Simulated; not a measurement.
# Monte Carlo simulation of the spins in NiO

NiO in the cubic space group Fm3̄m, a = 4.172 Å. Classical Heisenberg spins (512 of them), simulated by Monte Carlo with exchange couplings computed with LDA with a Hubbard term (U − J = 6.0 eV on Ni, a chosen value on which the result depends).

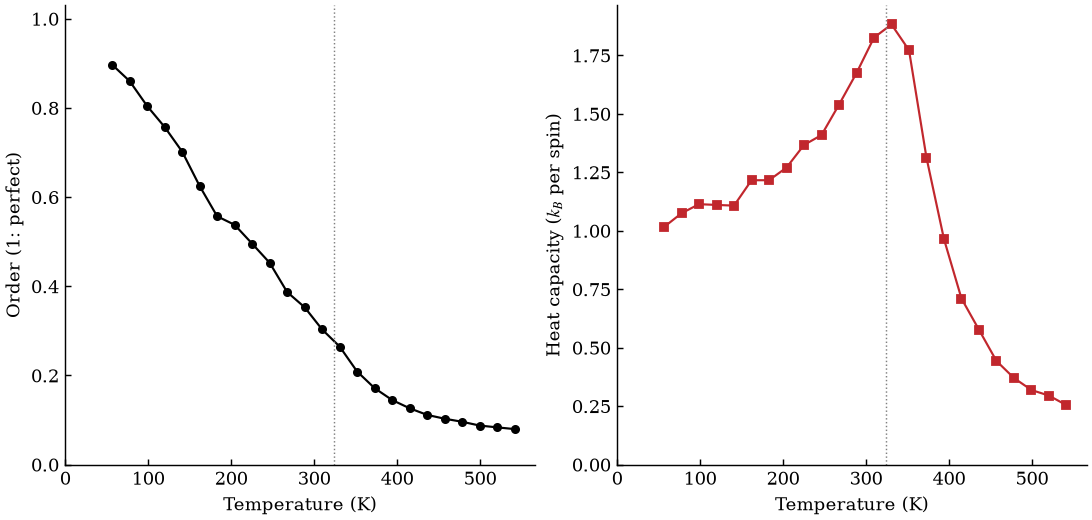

The heat capacity peaks near 324 K, where the antiferromagnetic order breaks down; the grid of temperatures makes this uncertain by some 21 K. Mean-field theory with the same couplings puts the transition at 471 K, about 50 % higher, because it leaves out the fluctuations of neighbouring spins. The measured transition lies at 525 K. Above the peak a little order remains because the simulated piece of crystal is finite, and the scatter of the points is statistical. Towards low temperature the heat capacity tends to one k_B per spin, not to zero: the spins are classical vectors.

Cost of the run (SCF, exchange couplings and bands, from a saved state, LDA+U, spin-polarised, NiO, 4 atoms, k-mesh 12×12×6, cutoff 420 eV): 29 min of wall time on 2 threads of Arm Neoverse V1, shared host. The earlier runs whose files it reads are not counted.
